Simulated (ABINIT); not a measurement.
# Bands of TaAgO₃ along high-symmetry lines

TaAgO₃ in the cubic space group Pm3̄m, a = 3.999 Å. These bands were calculated in ABINIT with the PBEsol functional (a plane-wave cutoff of 1007 eV). Dots are the computed points. Zero is the top of the valence band.

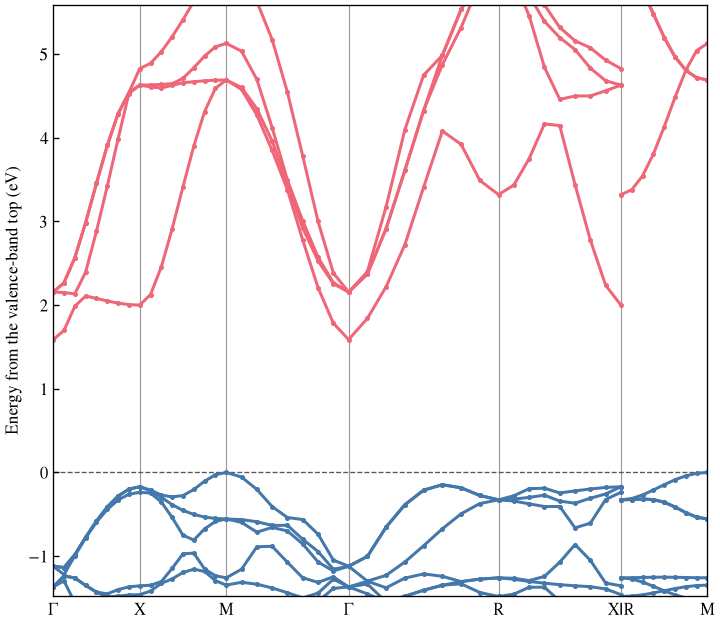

Along this path the valence-band top lies at M and the conduction-band bottom at Γ. That makes an indirect gap of 1.59 eV. Vertical transitions start at 2.17 eV, at X. PBEsol as a rule gives too small a gap, so the measured one is probably larger. The run leaves out spin–orbit coupling, which for Ta splits and shifts bands noticeably. The run says nothing on whether this crystal structure is the stable one.

Measured cost of this study's runs, whether or not they are used above (ABINIT, PBEsol, TaAgO3, 5 atoms, cutoff 37 Ha), all on 1 thread of Arm Neoverse V1, shared host:

| run | k-mesh | wall time |
| --- | --- | --- |
| SCF | 6×6×6 | 2.4 min |
| bands | – | 2.7 min |

Each time is that of one step. Some steps read the files of earlier runs, which need not all be listed here.
